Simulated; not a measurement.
Run report: Ti₂₃BO₃₆, geometry relaxation (part 1 of 6)

- system: Ti₂₃BO₃₆ (defect cell, 60 atoms in the cell)
- method: DFT PBE, scalar-relativistic, plane waves, PAW, spin-polarised

The structure derives from a Materials Project entry.

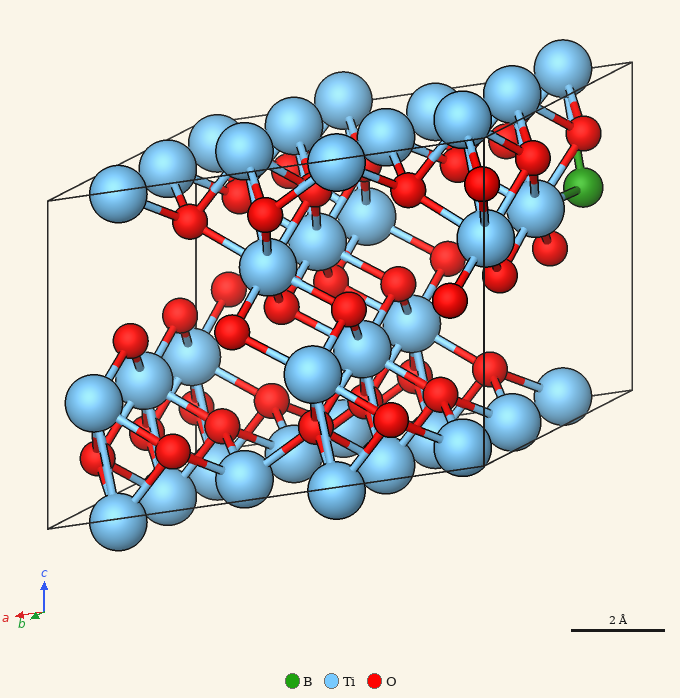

Figure 1. The structure as given in the input (ball-and-stick view of the cell of the calculation, seen at an oblique angle). An atom can appear more than once, as a periodic image.

**Input**
```yaml
crystal:
  lattice:
    - [10.311007, 0.0, 0.0]
    - [0.0, 9.044902, 0.0]
    - [-1.472514, 0.0, 7.079878]
  atoms:
    - { symbol: B, position: [0.0828104448, 0.0874643595, 0.6536994768], spin: 0.5 }
    - { symbol: Ti, position: [0.0807109897, 0.4151915095, 0.6647859423] }
    - { symbol: Ti, position: [0.081903782, 0.7471882117, 0.651253282] }
    - { symbol: Ti, position: [0.579672, 0.083333, 0.659634] }
    - { symbol: Ti, position: [0.579672, 0.416667, 0.659634] }
    - { symbol: Ti, position: [0.579672, 0.75, 0.659634] }
    - { symbol: Ti, position: [0.1305304217, 0.0840423793, 0.0245648095] }
    - { symbol: Ti, position: [0.133788, 0.416667, 0.023548] }
    - { symbol: Ti, position: [0.133788, 0.75, 0.023548] }
    - { symbol: Ti, position: [0.633788, 0.083333, 0.023548] }
    - { symbol: Ti, position: [0.633788, 0.416667, 0.023548] }
    - { symbol: Ti, position: [0.633788, 0.75, 0.023548] }
    - { symbol: Ti, position: [0.366212, 0.25, 0.976452] }
    - { symbol: Ti, position: [0.366212, 0.583333, 0.976452] }
    - { symbol: Ti, position: [0.366212, 0.916667, 0.976452] }
    - { symbol: Ti, position: [0.866212, 0.25, 0.976452] }
    - { symbol: Ti, position: [0.866212, 0.583333, 0.976452] }
    - { symbol: Ti, position: [0.866212, 0.916667, 0.976452] }
    - { symbol: Ti, position: [0.420328, 0.25, 0.340366] }
    - { symbol: Ti, position: [0.420328, 0.583333, 0.340366] }
    - { symbol: Ti, position: [0.420328, 0.916667, 0.340366] }
    - { symbol: Ti, position: [0.9226899445, 0.2552152477, 0.3374582039] }
    - { symbol: Ti, position: [0.920328, 0.583333, 0.340366] }
    - { symbol: Ti, position: [0.9206398025, 0.92095325, 0.3497991102] }
    - { symbol: O, position: [0.0275498699, 0.248210617, 0.8450735629] }
    - { symbol: O, position: [0.029706, 0.583333, 0.848129] }
    - { symbol: O, position: [0.0322425384, 0.9180535465, 0.8468966883] }
    - { symbol: O, position: [0.529706, 0.25, 0.848129] }
    - { symbol: O, position: [0.529706, 0.583333, 0.848129] }
    - { symbol: O, position: [0.529706, 0.916667, 0.848129] }
    - { symbol: O, position: [0.1032571994, 0.2515615009, 0.5096766402], spin: 0.5 }
    - { symbol: O, position: [0.105345, 0.583333, 0.50476] }
    - { symbol: O, position: [0.107742289, 0.9129266825, 0.5046286048], spin: 0.5 }
    - { symbol: O, position: [0.605345, 0.25, 0.50476] }
    - { symbol: O, position: [0.605345, 0.583333, 0.50476] }
    - { symbol: O, position: [0.605345, 0.916667, 0.50476] }
    - { symbol: O, position: [0.2600435175, 0.0853024957, 0.8281476749], spin: 0.5 }
    - { symbol: O, position: [0.258582, 0.416667, 0.832732] }
    - { symbol: O, position: [0.258582, 0.75, 0.832732] }
    - { symbol: O, position: [0.758582, 0.083333, 0.832732] }
    - { symbol: O, position: [0.758582, 0.416667, 0.832732] }
    - { symbol: O, position: [0.758582, 0.75, 0.832732] }
    - { symbol: O, position: [0.241418, 0.25, 0.167268] }
    - { symbol: O, position: [0.241418, 0.583333, 0.167268] }
    - { symbol: O, position: [0.241418, 0.916667, 0.167268] }
    - { symbol: O, position: [0.741418, 0.25, 0.167268] }
    - { symbol: O, position: [0.741418, 0.583333, 0.167268] }
    - { symbol: O, position: [0.741418, 0.916667, 0.167268] }
    - { symbol: O, position: [0.394655, 0.083333, 0.49524] }
    - { symbol: O, position: [0.394655, 0.416667, 0.49524] }
    - { symbol: O, position: [0.394655, 0.75, 0.49524] }
    - { symbol: O, position: [0.8960366618, 0.0844259959, 0.498081512], spin: 0.5 }
    - { symbol: O, position: [0.894655, 0.416667, 0.49524] }
    - { symbol: O, position: [0.894655, 0.75, 0.49524] }
    - { symbol: O, position: [0.470294, 0.083333, 0.151871] }
    - { symbol: O, position: [0.470294, 0.416667, 0.151871] }
    - { symbol: O, position: [0.470294, 0.75, 0.151871] }
    - { symbol: O, position: [0.970294, 0.083333, 0.151871] }
    - { symbol: O, position: [0.970294, 0.416667, 0.151871] }
    - { symbol: O, position: [0.970294, 0.75, 0.151871] }
magnetization:
  spin_polarized: true
basis:
  ecutwfc: 420
  fft_grid_basis: typed
kpoints:
  mp_grid: { grid: [1, 1, 2] }
hamiltonian:
  xc: pbe
  pseudopotentials: { kind: paw }
scf:
  occupations: { method: gaussian, width: 0.05 }
output:
  forces: true
  stress: false
  eigenvalues: false
  bader: false
  write_density: false
  volumetric_format: npy
  populations: true
relax:
  adjacent_minimum: "off"
  max_steps: 30
  f_tol: 0.05
```

Hardware: 8 threads of Arm Neoverse N1, 98 GiB of memory available, shared host.

Command:
```bash
dft run input.yaml --threads 8 --pin off --max-ram 16384MiB --backend cpu --events-out ev --progress --plain --runs-dir out
```

**The program's output**
```
settings of this run that can trade accuracy for cost: output.eigenvalues: false. Do not mix this run's numbers with those of runs without the same settings; the input reference describes each key
Engine: dft, aarch64-unknown-linux-gnu
Pseudopotentials: kind: paw
Pseudopotential: B, paw, valence charge 3, recommended cutoff 420 eV (normal), B.paw
Pseudopotential: Ti, paw, valence charge 12, recommended cutoff 420 eV (normal), Ti.paw
Pseudopotential: O, paw, valence charge 6, recommended cutoff 420 eV (normal), O.paw
Functional definition: PBE
  parameter kappa = 0.804
  parameter beta = 0.06672455060314922
  exchange = pbe_x(kappa = kappa, mu = beta*pi^2/3)
  correlation = pbe_c(beta = beta)
Crystal: 60 atoms, lattice volume = 660.284 Å³
Basis set: ecut = 420 eV, 12917 PW (Γ), exchange–correlation on 144×128×100 points (8 copies of the dense FFT grid, shifted against one another)
Bands: 309, of which v1, the nominal top of the filled ones, is band 248 counted from 1 (247 counted from 0)
Symmetry: 1 space group operations
Space group: P1 (ITA 1), of the structure as read, at distance tolerance 8.7e-5 Å
Magnetic group: BNS 1.1 (UNI 1), of the structure as read, at distance tolerance 8.7e-5 Å
k-points: 2
Non-local potential: B, projectors of the file, l = 0: 2, l = 1: 2, l = 2: 1
Non-local potential: Ti, projectors of the file, l = 0: 3, l = 1: 2, l = 2: 3, l = 3: 1
Non-local potential: O, projectors of the file, l = 0: 2, l = 1: 2, l = 2: 1
PAW form: soft (Blöchl's): semilocal exchange-correlation on the pseudo side does not see the compensation charge
PAW one-centre angular grid: B, 110 points (default); XC on 64 Gauss nodes
PAW one-centre angular grid: Ti, 590 points (default); XC on 64 Gauss nodes
PAW one-centre angular grid: O, 110 points (default); XC on 64 Gauss nodes
Initial density: superposition of atomic densities (chi_scale 0.1, normalization cell, long waves kept (reshape's long-wave potential 0.53 eV rms))
Starting moments: Σ|m| = 2.5 μB on 5 of 60 sites
Initial wavefunctions: pseudopotential atomic-orbital guess
Functional: x = pbe(κ = 0.804, μ = 0.2195149727645171), c = pbe(β = 0.06672455060314922)
SCF iter   1: F=—  HF=-78177.210565 eV  |F-HF|=—  |Δ(HF+E_count)|=         —  Δρ=6.42e-2 (↑6.42e-2 ↓6.15e-2)  dr2=2.87e2  dr2_m=2.49e-1  M=1.256 μB ∫|m|=1.828 μB  β_m=0.30  ethr=3.10e-3  ⟨swp⟩=5.5  Hψ=4595  notcnv=0  defer=34
Mixer restart at iter 1: flushing history
preconditioner: auto → Kerker (q_TF=auto, 2.600 Å⁻¹)  [metal: Δε(μ)=0.011 eV  Ē_g=8.914 eV  σ=0.050 eV  W_gap=0.12  n_scr=190 (ndim 8)  ℏωp=25.5 eV  f_vac=0.009  D(μ)=35.17/eV (n_scr^D=338)]
spin=Collinear: Kerker preconditioning applied to the charge; magnetization (m = ρ↑ − ρ↓) channel mixes plain (no charge-response kernel on spin).
SCF iter   2: F=—  HF=-78155.960012 eV  |F-HF|=—  |Δ(HF+E_count)|=    2.13e1  Δρ=3.41e-2 (↑3.41e-2 ↓3.11e-2)  dr2=7.18e1  dr2_m=3.16e-1  M=0.368 μB ∫|m|=1.169 μB  β_m=0.33  ethr=3.10e-3  ⟨swp⟩=3.0  Hψ=2454  notcnv=0  defer=194
SCF iter   3: F=—  HF=-78151.473915 eV  |F-HF|=—  |Δ(HF+E_count)|=    4.49e0  Δρ=2.48e-2 (↑2.48e-2 ↓2.45e-2)  dr2=5.93e1  dr2_m=2.18e-1  M=0.278 μB ∫|m|=0.852 μB  β_m=0.36  ethr=3.10e-3  ⟨swp⟩=3.0  Hψ=1515  notcnv=0  defer=194
SCF iter   4: F=—  HF=-78149.613170 eV  |F-HF|=—  |Δ(HF+E_count)|=    1.86e0  Δρ=1.55e-2 (↑1.48e-2 ↓1.55e-2)  dr2=1.87e1  dr2_m=7.84e-2  M=0.379 μB ∫|m|=0.824 μB  β_m=0.42  ethr=3.10e-3  ⟨swp⟩=3.0  Hψ=1726  notcnv=0  defer=193
SCF iter   5: F=—  HF=-78149.103404 eV  |F-HF|=—  |Δ(HF+E_count)|=   5.10e-1  Δρ=1.29e-2 (↑1.28e-2 ↓1.29e-2)  dr2=9.56e0  dr2_m=9.55e-3  M=0.346 μB ∫|m|=0.586 μB  β_m=0.40  ethr=3.10e-3  ⟨swp⟩=2.5  Hψ=1874  notcnv=0  defer=198
SCF iter   6: F=—  HF=-78148.391876 eV  |F-HF|=—  |Δ(HF+E_count)|=   7.12e-1  Δρ=7.14e-3 (↑7.14e-3 ↓6.97e-3)  dr2=3.15e0  dr2_m=7.49e-3  M=0.497 μB ∫|m|=0.725 μB  β_m=0.52  ethr=1.93e-3  ⟨swp⟩=2.5  Hψ=1374  notcnv=0  defer=200
SCF iter   7: F=—  HF=-78148.288399 eV  |F-HF|=—  |Δ(HF+E_count)|=         —  Δρ=7.24e-3 (↑7.24e-3 ↓6.65e-3)  dr2=3.53e0  dr2_m=7.79e-3  M=0.728 μB ∫|m|=0.910 μB  β_m=0.52  ethr=6.37e-4  ⟨swp⟩=2.0  Hψ=1760  notcnv=0  defer=200
SCF iter   8: F=—  HF=-78148.073799 eV  |F-HF|=—  |Δ(HF+E_count)|=   2.15e-1  Δρ=6.12e-3 (↑6.12e-3 ↓4.48e-3)  dr2=1.60e0  dr2_m=1.51e-2  M=0.911 μB ∫|m|=1.175 μB  β_m=0.45  ethr=6.37e-4  ⟨swp⟩=2.2  Hψ=1422  notcnv=0  defer=200
SCF iter   9: F=—  HF=-78148.018833 eV  |F-HF|=—  |Δ(HF+E_count)|=   5.50e-2  Δρ=2.71e-3 (↑2.56e-3 ↓2.71e-3)  dr2=4.73e-1  dr2_m=6.12e-3  M=0.920 μB ∫|m|=1.207 μB  β_m=0.59  ethr=3.23e-4  ⟨swp⟩=2.5  Hψ=1334  notcnv=0  defer=197
SCF iter  10: F=—  HF=-78148.089663 eV  |F-HF|=—  |Δ(HF+E_count)|=   7.08e-2  Δρ=3.80e-3 (↑3.80e-3 ↓3.24e-3)  dr2=6.43e-1  dr2_m=5.46e-3  M=1.006 μB ∫|m|=1.452 μB  β_m=0.47  ethr=9.56e-5  ⟨swp⟩=2.0  Hψ=1596  notcnv=0  defer=202
SCF iter  11: F=—  HF=-78148.067482 eV  |F-HF|=—  |Δ(HF+E_count)|=   2.22e-2  Δρ=1.25e-3 (↑1.25e-3 ↓1.04e-3)  dr2=4.49e-2  dr2_m=1.75e-3  M=1.045 μB ∫|m|=1.572 μB  β_m=0.55  ethr=9.56e-5  ⟨swp⟩=2.0  Hψ=1318  notcnv=0  defer=202
preconditioner: auto → Resta (q_TF=auto, 2.600 Å⁻¹)  ε∞=7.6  [insulator: Δε(μ)=0.084 eV  Ē_g=9.887 eV  σ=0.050 eV  W_gap=0.76  n_scr=190 (ndim 8)  ℏωp=25.5 eV  f_vac=0.077  D(μ)=9.44/eV (n_scr^D=44)  ε∞_Penn≈7.6]
spin=Collinear: Resta preconditioning applied to the charge; magnetization (m = ρ↑ − ρ↓) channel mixes plain (no charge-response kernel on spin).
SCF iter  12: F=—  HF=-78148.070209 eV  |F-HF|=—  |Δ(HF+E_count)|=         —  Δρ=1.05e-3 (↑1.05e-3 ↓8.03e-4)  dr2=1.47e-2  dr2_m=2.94e-3  M=1.044 μB ∫|m|=1.692 μB  β_m=0.55  ethr=9.06e-6  ⟨swp⟩=2.5  Hψ=1959  notcnv=0  defer=200
SCF iter  13: F=—  HF=-78148.075597 eV  |F-HF|=—  |Δ(HF+E_count)|=   5.39e-3  Δρ=6.82e-4 (↑6.82e-4 ↓4.99e-4)  dr2=4.80e-3  dr2_m=1.50e-3  M=1.049 μB ∫|m|=1.757 μB  β_m=0.78  ethr=2.97e-6  ⟨swp⟩=2.0  Hψ=1673  notcnv=0  defer=200
SCF iter  14: F=—  HF=-78148.078151 eV  |F-HF|=—  |Δ(HF+E_count)|=   2.55e-3  Δρ=3.10e-4 (↑3.10e-4 ↓2.75e-4)  dr2=1.06e-3  dr2_m=2.81e-4  M=1.051 μB ∫|m|=1.864 μB  β_m=0.83  ethr=9.70e-7  ⟨swp⟩=2.0  Hψ=2217  notcnv=0  defer=200
SCF iter  15: F=—  HF=-78148.078511 eV  |F-HF|=—  |Δ(HF+E_count)|=   3.60e-4  Δρ=2.50e-4 (↑2.50e-4 ↓1.99e-4)  dr2=1.23e-3  dr2_m=1.21e-4  M=1.052 μB ∫|m|=1.910 μB  β_m=0.80  ethr=2.14e-7  ⟨swp⟩=2.0  Hψ=2203  notcnv=0  defer=200
SCF iter  16: F=—  HF=-78148.078609 eV  |F-HF|=—  |Δ(HF+E_count)|=   9.78e-5  Δρ=1.14e-4 (↑1.14e-4 ↓1.11e-4)  dr2=1.90e-4  dr2_m=4.59e-5  M=1.050 μB ∫|m|=1.931 μB  β_m=0.90  ethr=2.14e-7  ⟨swp⟩=2.0  Hψ=1806  notcnv=0  defer=200
SCF iter  17: F=—  HF=-78148.078654 eV  |F-HF|=—  |Δ(HF+E_count)|=   4.45e-5  Δρ=8.07e-5 (↑8.07e-5 ↓6.86e-5)  dr2=9.59e-5  dr2_m=1.07e-5  M=1.050 μB ∫|m|=1.956 μB  β_m=0.83  ethr=3.84e-8  ⟨swp⟩=2.0  Hψ=2183  notcnv=0  defer=200
SCF iter  18: F=—  HF=-78148.078666 eV  |F-HF|=—  |Δ(HF+E_count)|=   1.22e-5  Δρ=3.15e-5 (↑3.15e-5 ↓3.07e-5)  dr2=2.17e-5  dr2_m=1.95e-6  M=1.051 μB ∫|m|=1.968 μB  β_m=0.86  ethr=1.94e-8  ⟨swp⟩=2.0  Hψ=2066  notcnv=0  defer=200
SCF iter  19: F=—  HF=-78148.078670 eV  |F-HF|=—  |Δ(HF+E_count)|=   4.56e-6  Δρ=1.80e-5 (↑1.68e-5 ↓1.80e-5)  dr2=6.80e-6  dr2_m=5.28e-7  M=1.051 μB ∫|m|=1.973 μB  β_m=0.90  ethr=4.39e-9  ⟨swp⟩=2.0  Hψ=2203  notcnv=0  defer=200
SCF iter  20: F=-78148.078661 eV  HF=-78148.078672 eV  |F-HF|=1.10e-5  |Δ(HF+E_count)|=   1.69e-6  Δρ=1.78e-5 (↑1.78e-5 ↓1.67e-5)  dr2=1.22e-5  dr2_m=9.26e-8  M=1.051 μB ∫|m|=1.974 μB  ethr=1.37e-9  ⟨swp⟩=1.0  Hψ=3116  notcnv=0
SCF 1 converged in 20 iterations: F = -78148.078661 eV  dr2 = 1.22e-5
  greatest PAW one-centre occupation: 0.999 electrons in one spin orbital (limit 2), on the Ti atom at site 2 (counted from 0), in its partial waves of l = 0
relax step   1: F+E_penalty+E_count = -78148.07866105 eV  Δ(F+E_penalty+E_count) = +0.000e0 eV  max|allowed force component| = 2.493e0 eV/Å  Δτ_max = 0.0000 Å  (20 SCF iters, dr2 threshold 6.25e-5 eV, accepted)
Initial density: handed on by an earlier stage of this run
Starting moments: Σ|m| = 2.5 μB on 5 of 60 sites; this step starts from the density that it was given
Initial wavefunctions: those handed on with the density
iter 1 solved again at ethr=1.10e-4 eV; its pass at ethr=3.10e-3 eV (dr2=5.45e-1 eV) is discarded
```

Cost: the run behind this (60 atoms in its input) took 10 min of wall time on 8 threads of Arm Neoverse N1. The machine was shared, and the program was a development build.
